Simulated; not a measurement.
# The self-interstitial Cd_i (6-fold void) in CdS (P6_3mc) at charge −1

Aim: the structure, spin and electronic states of Cd_i (6-fold void) in CdS (P6_3mc) with charge −1. The model is a cell of 72 host atoms with 1 Cd put in.

Main program and level: unnamed code; plane-wave PAW DFT, r2SCAN; relaxation and single points of a defect supercell at fixed charge in a uniform background.

**1. Starting point**

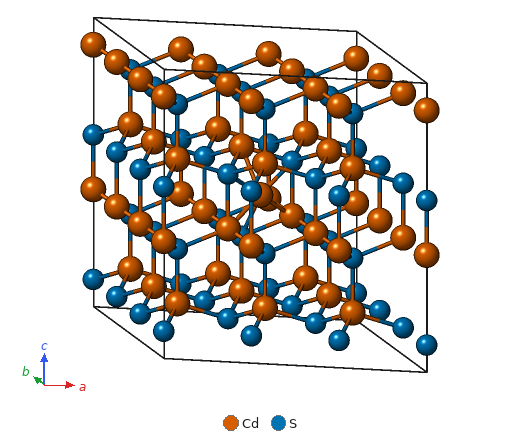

Start, viewed slightly off an axis; cadmium orange, sulfur blue. Bonds to atoms that aren't drawn are left out. Some periodic images of atoms are drawn too.

The cell holds 73 atoms: 37 Cd and 36 S. Cell: a = 12.492 Å, b = 12.492 Å, c = 13.535 Å, α = 90.0°, β = 90.0°, γ = 120.0°. It derives from CdS (space group P6_3mc). Nearest the centre at fractional (0.279, 0.721, 0.094): Cd73 at 0.00 Å, S23 at 2.44 Å, Cd17 at 2.44 Å, Cd10 at 2.44 Å, Cd42 at 2.44 Å, S12 at 2.44 Å, S44 at 2.44 Å, S15 at 3.80 Å. The cell carries charge −1.

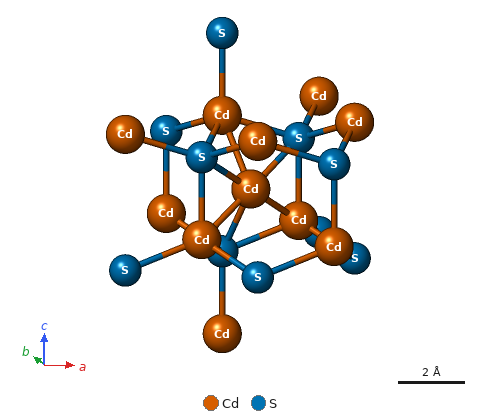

The atoms within 5 Å of the centre.

Coordinates:

```xyz
73
Lattice="12.4917 0.0000 0.0000 -6.2458 10.8181 0.0000 0.0000 0.0000 13.5350" Properties=species:S:1:pos:R:3 pbc="T T T"
Cd    2.0819    1.2020    3.3845
Cd    0.0000    2.4040    0.0007
S     2.0819    1.2020    5.9344
S     0.0000    2.4040    2.5506
Cd    2.0819    1.2020   10.1520
Cd    0.0000    2.4040    6.7682
S     2.0819    1.2020   12.7019
S     0.0000    2.4040    9.3181
Cd    0.0000    4.8080    3.3845
Cd   -2.0819    6.0101    0.0007
S     0.0000    4.8080    5.9344
S    -2.0819    6.0101    2.5506
Cd    0.0000    4.8080   10.1520
Cd   -2.0819    6.0101    6.7682
S     0.0000    4.8080   12.7019
S    -2.0819    6.0101    9.3181
Cd   -2.0819    8.4141    3.3845
Cd   -4.1639    9.6161    0.0007
S    -2.0819    8.4141    5.9344
S    -4.1639    9.6161    2.5506
Cd   -2.0819    8.4141   10.1520
Cd   -4.1639    9.6161    6.7682
S    -2.0819    8.4141   12.7019
S    -4.1639    9.6161    9.3181
Cd    6.2458    1.2020    3.3845
Cd    4.1639    2.4040    0.0007
S     6.2458    1.2020    5.9344
S     4.1639    2.4040    2.5506
Cd    6.2458    1.2020   10.1520
Cd    4.1639    2.4040    6.7682
S     6.2458    1.2020   12.7019
S     4.1639    2.4040    9.3181
Cd    4.1639    4.8080    3.3845
Cd    2.0819    6.0101    0.0007
S     4.1639    4.8080    5.9344
S     2.0819    6.0101    2.5506
Cd    4.1639    4.8080   10.1520
Cd    2.0819    6.0101    6.7682
S     4.1639    4.8080   12.7019
S     2.0819    6.0101    9.3181
Cd    2.0819    8.4141    3.3845
Cd    0.0000    9.6161    0.0007
S     2.0819    8.4141    5.9344
S     0.0000    9.6161    2.5506
Cd    2.0819    8.4141   10.1520
Cd    0.0000    9.6161    6.7682
S     2.0819    8.4141   12.7019
S     0.0000    9.6161    9.3181
Cd   10.4097    1.2020    3.3845
Cd    8.3278    2.4040    0.0007
S    10.4097    1.2020    5.9344
S     8.3278    2.4040    2.5506
Cd   10.4097    1.2020   10.1520
Cd    8.3278    2.4040    6.7682
S    10.4097    1.2020   12.7019
S     8.3278    2.4040    9.3181
Cd    8.3278    4.8080    3.3845
Cd    6.2458    6.0101    0.0007
S     8.3278    4.8080    5.9344
S     6.2458    6.0101    2.5506
Cd    8.3278    4.8080   10.1520
Cd    6.2458    6.0101    6.7682
S     8.3278    4.8080   12.7019
S     6.2458    6.0101    9.3181
Cd    6.2458    8.4141    3.3845
Cd    4.1639    9.6161    0.0007
S     6.2458    8.4141    5.9344
S     4.1639    9.6161    2.5506
Cd    6.2458    8.4141   10.1520
Cd    4.1639    9.6161    6.7682
S     6.2458    8.4141   12.7019
S     4.1639    9.6161    9.3181
Cd   -1.0196    7.8007    1.2757
```

Known beforehand: the electronic dielectric constant, (6.29, 6.29, 6.38), and the static one, (9.82, 9.82, 10.49), computed on the host (DFPT, PBEsol, on the r2SCAN cell), and a cell off the functional's own equilibrium shifts the ionic part.

The cell's shortest repeat is 12.5 Å.

The total moment is held at 1 μB.

**2. Geometry, r2SCAN**

Random displacements of about 0.05 Å break the site symmetry at the start, so that the relaxation can reach a distorted minimum if there is one. Forces are taken at one point at (¼, ¼, ¼). The cell holds 1 electron more than the neutral one, with a uniform background that keeps it neutral on the whole. The electron count is odd, so at least one spin is unpaired; this run locks the moment at 1 μB.

Input file qm1_M1.relax/input.yaml:

```yaml
crystal:
  lattice:
    - [4.16389271, -3.0e-08, 0.0]
    - [-2.08194633, 3.60603688, 0.0]
    - [0.0, 0.0, 6.76750797]
  atoms:
    - { symbol: Cd, position: [0.66666667, 0.33333333, 0.50010522] }
    - { symbol: Cd, position: [0.33333333, 0.66666667, 0.00010522] }
    - { symbol: S, position: [0.66666667, 0.33333333, 0.87689478] }
    - { symbol: S, position: [0.33333333, 0.66666667, 0.37689478] }
  supercell: [3, 3, 2]
  defects:
    - { interstitial: { symbol: Cd, position: [0.278919, 0.721081, 0.09425] } }
total_charge: -1
basis:
  ecutwfc: 500
  xc_grid: 2
hamiltonian:
  xc: r2scan
  pseudopotentials: { kind: paw, paw: { folder: soft_1 } }
kpoints:
  mp_grid: { grid: [1, 1, 1], shift: [0.25, 0.25, 0.25] }
magnetization:
  spin_polarized: true
  initial_magnetization: 1
  spin_locking: { lock_magnetization: hard }
scf:
  occupations: { method: fixed }
  max_iter: 60
output:
  forces: true
  charged_corrections: { epsilon: [6.29, 6.29, 6.38], static_epsilon: [9.82, 9.82, 10.49] }
relax:
  f_tol: 0.02
  max_steps: 80
  random_displacement: { amplitude: 0.05, seed: 5925 }
checkpoint:
  write: "../qm1_M1.relax.run"
  compress: false
  write_wavefunctions: true
  write_every: 100000
```

On the command line:

```sh
$ dft run input.yaml --threads 32 --pin off --max-ram 56524MiB --backend cuda --events-out ev --progress --plain --runs-dir out --max-vram 78GiB
```

Numbers of over 12 decimals in the logs are rounded to 6 here.

Output:

```text
[... repeated set-up lines and file paths are left out, and long positions are rounded to six places ...]
Warning: This run holds its total moment fixed (magnetization.spin_locking.lock_magnetization: hard) and mixes its density by anderson or broyden (scf.mixing.algorithm, typed or taken by auto). [...]
Engine: dft, aarch64-unknown-linux-gnu
Pseudopotentials: kind: paw
Pseudopotential: Cd, paw, valence charge 20, recommended cutoff 500 eV (meta_gga), soft_1/Cd.paw
Pseudopotential: S, paw, valence charge 6, recommended cutoff 500 eV (meta_gga), soft_1/S.paw
Functional definition: r2SCAN
  parameter k0 = 0.174
  parameter k1 = 0.065
  parameter a1 = 4.9479
  exchange = r2scan_x(k0 = k0, k1 = k1, a1 = a1)
  correlation = r2scan_c
[...]
Crystal: 73 atoms, lattice volume = 1829.073 Å³
Basis set: ecut = 500 eV, 46549 PW (Γ), exchange–correlation on 192×192×200 points (8 copies of the dense FFT grid, shifted against one another)
Bands: 575, of which v1, the nominal top of the filled ones, is band 479 counted from 1 (478 counted from 0)
Symmetry: 1 space group operations
k-points: 1
Non-local potential: Cd, projectors of the file, l = 0: 3, l = 1: 2, l = 2: 2, l = 3: 1
Non-local potential: S, projectors of the file, l = 0: 2, l = 1: 2, l = 2: 1
PAW form: soft (Blöchl's): semilocal exchange-correlation on the pseudo side does not see the compensation charge
PAW frozen core: Cd, regenerated for the run's functional (the file was generated under x = pbe(κ = 0.804, μ = 0.219515), c = pbe(β = 0.066725))
PAW frozen core: S, regenerated for the run's functional (the file was generated under x = pbe(κ = 0.804, μ = 0.219515), c = pbe(β = 0.066725))
PAW one-centre angular grid: Cd, 590 points (default); XC on 160 Gauss nodes
PAW one-centre angular grid: S, 302 points (default); XC on 160 Gauss nodes
Initial density: superposition of atomic densities (chi_scale 0.1, normalization cell, long waves kept (reshape's long-wave potential 0.19 eV rms))
Starting moments: Σ|m| = 1 μB on 73 of 73 sites
Initial wavefunctions: pseudopotential atomic-orbital guess
[...]
Functional: x = r2scan, c = r2scan; τ floored in thin density (d = 2e-4 eV/Å³)
iter 1 solved again at ethr=1.40e-3 eV; its pass at ethr=3.10e-3 eV (dr2=1.34e1 eV) is discarded
SCF iter   1: F=—  HF=-338577.165914 eV  |F-HF|=—  |Δ(HF+E_count)|=         —  Δρ=1.45e-2 (↑1.39e-2 ↓1.45e-2)  dr2=1.34e1  dr2_τ=1.70e-1  dr2_m=6.63e-3  M=1.000 μB ∫|m|=1.001 μB  β_m=1.20  ethr=1.40e-3  ⟨swp⟩=1.0  Hψ=5357  notcnv=0  defer=182
preconditioner: auto → Resta (q_TF=auto, 2.449 Å⁻¹)  ε∞=4.3  [insulator: Δε(μ)=0.216 eV  Ē_g=12.217 eV  n_scr=454 (ndim 8)  ℏωp=22.3 eV  f_vac=0.079  ε∞_Penn≈4.3]
spin=Collinear: Resta preconditioning applied to the charge; magnetization (m = ρ↑ − ρ↓) channel mixes plain (no charge-response kernel on spin).
SCF iter   2: F=—  HF=-338577.271589 eV  |F-HF|=—  |Δ(HF+E_count)|=   1.06e-1  Δρ=1.02e-2 (↑1.02e-2 ↓1.01e-2)  dr2=6.45e0  dr2_τ=9.44e-2  dr2_m=7.83e-4  M=1.000 μB ∫|m|=1.068 μB  β_m=1.20  ethr=1.40e-3  ⟨swp⟩=2.0  Hψ=976  notcnv=0  defer=188  κ⁻¹=1.0e0(r=1)
[...]
SCF iter  12: F=-338577.976251 eV  HF=-338577.976253 eV  |F-HF|=2.53e-6  |Δ(HF+E_count)|=   3.96e-6  Δρ=5.17e-6 (↑5.17e-6 ↓4.79e-6)  dr2=1.10e-6  dr2_τ=2.09e-8  dr2_m=4.54e-8  M=1.000 μB ∫|m|=1.132 μB  ethr=4.68e-10  ⟨swp⟩=3.0  Hψ=2776  notcnv=0
SCF 1 converged in 12 iterations: F = -338577.976251 eV  dr2 = 1.10e-6
  greatest PAW one-centre occupation: 1.002 electrons in one spin orbital (limit 2), on the Cd atom at site 72 (counted from 0), in its partial waves of l = 0
relax step   1: F+E_penalty+E_count = -338577.97625082 eV  Δ(F+E_penalty+E_count) = +0.000e0 eV  max|allowed force component| = 3.014e0 eV/Å  Δτ_max = 0.0000 Å  (12 SCF iters, dr2 threshold 1.00e-5 eV, accepted)
[... the SCF cycles and remarks between the steps are left out from here to the last step ...]
relax step   2: F+E_penalty+E_count = -338580.48659654 eV  Δ(F+E_penalty+E_count) = -2.510e0 eV  max|allowed force component| = 1.267e0 eV/Å  Δτ_max = 0.1966 Å  (8 SCF iters, dr2 threshold 1.00e-4 eV, accepted)
relax step   3: F+E_penalty+E_count = -338580.97524795 eV  Δ(F+E_penalty+E_count) = -4.887e-1 eV  max|allowed force component| = 9.289e-1 eV/Å  Δτ_max = 0.1949 Å  (7 SCF iters, dr2 threshold 1.00e-4 eV, accepted)
relax step   4: F+E_penalty+E_count = -338581.22991927 eV  Δ(F+E_penalty+E_count) = -2.547e-1 eV  max|allowed force component| = 6.702e-1 eV/Å  Δτ_max = 0.1950 Å  (6 SCF iters, dr2 threshold 1.00e-4 eV, accepted)
relax step   5: F+E_penalty+E_count = -338581.41708723 eV  Δ(F+E_penalty+E_count) = -1.872e-1 eV  max|allowed force component| = 4.874e-1 eV/Å  Δτ_max = 0.2000 Å  (6 SCF iters, dr2 threshold 1.00e-4 eV, accepted)
relax step   6: F+E_penalty+E_count = -338581.51022264 eV  Δ(F+E_penalty+E_count) = -9.314e-2 eV  max|allowed force component| = 3.129e-1 eV/Å  Δτ_max = 0.2000 Å  (7 SCF iters, dr2 threshold 1.00e-4 eV, accepted)
relax step   7: F+E_penalty+E_count = -338581.56958863 eV  Δ(F+E_penalty+E_count) = -5.937e-2 eV  max|allowed force component| = 1.765e-1 eV/Å  Δτ_max = 0.1935 Å  (7 SCF iters, dr2 threshold 4.03e-5 eV, accepted)
relax step   8: F+E_penalty+E_count = -338581.58052997 eV  Δ(F+E_penalty+E_count) = -1.094e-2 eV  max|allowed force component| = 3.358e-2 eV/Å  Δτ_max = 0.0492 Å  (7 SCF iters, dr2 threshold 9.92e-6 eV, accepted)
relax step   9: F+E_penalty+E_count = -338581.58135011 eV  Δ(F+E_penalty+E_count) = -8.201e-4 eV  max|allowed force component| = 2.020e-2 eV/Å  Δτ_max = 0.0135 Å  (8 SCF iters, accepted)
[...]
relax step  10: F+E_penalty+E_count = -338581.58141747 eV  Δ(F+E_penalty+E_count) = -6.737e-5 eV  max|allowed force component| = 1.591e-2 eV/Å  Δτ_max = 0.0097 Å  (8 SCF iters, accepted)
[...]
SCF converged after 2 iterations
[...]
- { symbol: Cd, position: [0.219513, 0.781225, 0.253837] }
    - { symbol: Cd, position: [0.109380, 0.890511, -0.001519] }
    - { symbol: S, position: [0.220928, 0.779204, 0.440915] }
    - { symbol: S, position: [0.109642, 0.889965, 0.187188] }
    - { symbol: Cd, position: [0.220498, 0.779306, 0.743257] }
    - { symbol: Cd, position: [0.108844, 0.891632, 0.498506] }
    - { symbol: S, position: [0.217637, 0.782304, 0.930123] }
    - { symbol: S, position: [0.109034, 0.891168, 0.686039] }
    - { symbol: Cd, position: [0.559959, 0.121481, 0.257436] }
    - { symbol: Cd, position: [0.443657, 0.222696, 0.000333] }
    - { symbol: S, position: [0.556352, 0.114856, 0.444493] }
    - { symbol: S, position: [0.443823, 0.223065, 0.188295] }
    - { symbol: Cd, position: [0.554909, 0.110533, 0.749600] }
    - { symbol: Cd, position: [0.441508, 0.222030, 0.504540] }
    - { symbol: S, position: [0.555536, 0.112765, 0.938323] }
    - { symbol: S, position: [0.442912, 0.222178, 0.691929] }
    - { symbol: Cd, position: [0.559381, 0.440253, 0.256867] }
    - { symbol: Cd, position: [0.444721, 0.555287, -0.006925] }
    - { symbol: S, position: [0.556231, 0.443676, 0.443944] }
    - { symbol: S, position: [0.449268, 0.549892, 0.195152] }
    - { symbol: Cd, position: [0.554802, 0.445193, 0.749701] }
    - { symbol: Cd, position: [0.444160, 0.555819, 0.498307] }
    - { symbol: S, position: [0.555776, 0.444410, 0.938337] }
    - { symbol: S, position: [0.443991, 0.555442, 0.686332] }
    - { symbol: Cd, position: [0.557201, 0.780035, 0.252588] }
    - { symbol: Cd, position: [0.444467, 0.891286, -0.006475] }
    - { symbol: S, position: [0.555134, 0.778641, 0.439858] }
    - { symbol: S, position: [0.448539, 0.901732, 0.195748] }
    - { symbol: Cd, position: [0.557936, 0.779153, 0.742527] }
    - { symbol: Cd, position: [0.444248, 0.891187, 0.498481] }
    - { symbol: S, position: [0.562024, 0.781649, 0.929272] }
    - { symbol: S, position: [0.444026, 0.889651, 0.686673] }
    - { symbol: Cd, position: [0.887981, 0.111547, 0.248234] }
    - { symbol: Cd, position: [0.777264, 0.222977, 0.000388] }
    - { symbol: S, position: [0.887598, 0.112299, 0.436445] }
    - { symbol: S, position: [0.777330, 0.223174, 0.188246] }
    - { symbol: Cd, position: [0.889335, 0.110888, 0.750920] }
    - { symbol: Cd, position: [0.778111, 0.221781, 0.504836] }
    - { symbol: S, position: [0.887962, 0.111899, 0.938875] }
    - { symbol: S, position: [0.777786, 0.222471, 0.692120] }
    - { symbol: Cd, position: [0.878395, 0.440172, 0.257636] }
    - { symbol: Cd, position: [0.777280, 0.556816, 0.000812] }
    - { symbol: S, position: [0.885006, 0.443608, 0.444600] }
    - { symbol: S, position: [0.776992, 0.556323, 0.188874] }
    - { symbol: Cd, position: [0.889688, 0.445505, 0.750011] }
    - { symbol: Cd, position: [0.777946, 0.558876, 0.504389] }
    - { symbol: S, position: [0.886912, 0.444661, 0.938724] }
    - { symbol: S, position: [0.777691, 0.557048, 0.691773] }
    - { symbol: Cd, position: [0.887612, 0.778345, 0.248620] }
    - { symbol: Cd, position: [0.777841, 0.890283, -0.001513] }
    - { symbol: S, position: [0.887625, 0.777609, 0.436844] }
    - { symbol: S, position: [0.776479, 0.889364, 0.187116] }
    - { symbol: Cd, position: [0.889037, 0.779516, 0.750785] }
    - { symbol: Cd, position: [0.779020, 0.891193, 0.497668] }
    - { symbol: S, position: [0.887672, 0.777882, 0.938819] }
    - { symbol: S, position: [0.780443, 0.890991, 0.685197] }
    - { symbol: Cd, position: [0.332238, 0.667257, 0.102949] }
```

It took 27 s on 1 × NVIDIA GB200 with 32 threads of Arm Neoverse V2, shared host; peak memory 4.5 GiB.

The steps of the relaxation:

```csv
step,energy less that of the first step (eV),largest force component (eV/Å)
1,0.0000,3.0137
2,-2.5103,1.2667
3,-2.9990,0.9289
4,-3.2537,0.6702
5,-3.4408,0.4874
6,-3.5340,0.3129
7,-3.5933,0.1765
8,-3.6043,0.0336
9,-3.6051,0.0202
10,-3.6052,0.0159
```

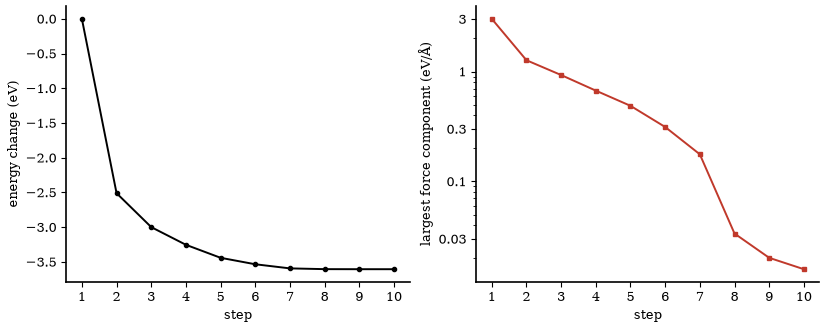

Energy and largest force along the relaxation.

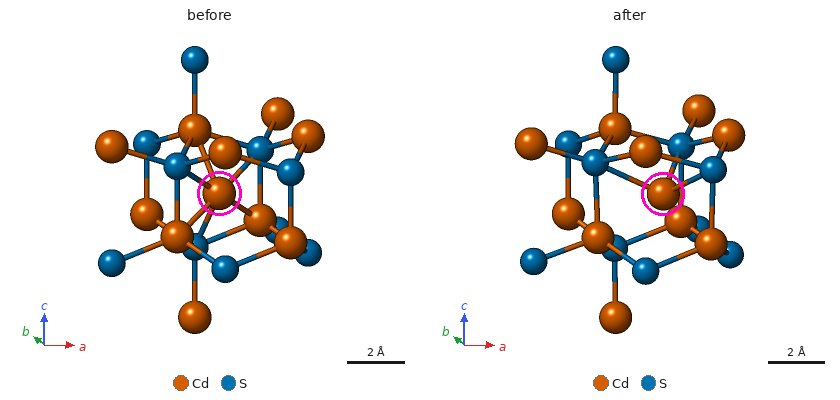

Before and after: the atoms that start within 5 Å of the centre. Cd73, which moves most, is ringed if it is among them.

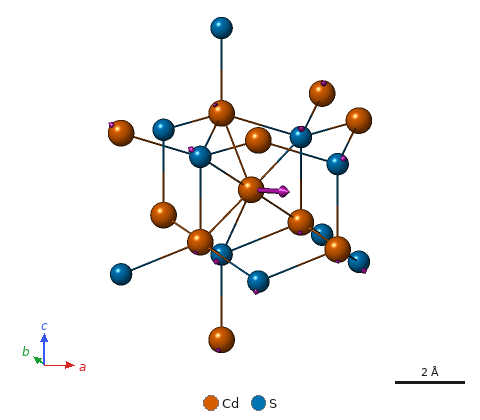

Displacements in the relaxation from the typed sites near the centre, exaggerated; the longest in the cell stands for 1.16 Å.

The atoms that moved most (Å, from the sites as typed, ahead of the random displacement):

```csv
atom,dx,dy,dz,length
Cd73,1.002,-0.582,0.117,1.165
S12,-0.131,-0.044,0.116,0.180
S44,-0.029,0.139,0.098,0.173
Cd57,-0.104,-0.046,0.102,0.153
Cd25,-0.010,0.113,0.099,0.150
S23,-0.086,0.049,-0.113,0.150
S36,0.096,-0.061,0.090,0.145
S47,0.057,0.042,-0.125,0.143
```

The largest force component ends at 0.0159 eV/Å, within the tolerance of 0.02 eV/Å. The energy fell by 3.61 eV, counted from the randomly displaced start.

Neighbours of Cd73 at the end:

```csv
atom,distance (Å)
S36,2.826
S44,2.831
S12,2.831
Cd10,2.836
Cd42,2.840
Cd34,2.847
Cd41,3.166
Cd9,3.174
Cd17,3.191
```

(Part 1 of 2 ends here.)

[Logs are printed without paths, hosts, clocks, repeated set-up lines and the standing remarks that a program may print on its own settings, such as how far it seeks lower states.]

[Hosts, paths, dates, database ids (printed as entryN), source tags and the programs' standing remarks are cut or masked in the printed files.]

[A defect's name tells the site on which it was built; relaxed atoms can leave that site.]

[For some hosts the program warned that the k-mesh of the response run may be too coarse for force constants and the static dielectric constant; such warnings are not shown here.]
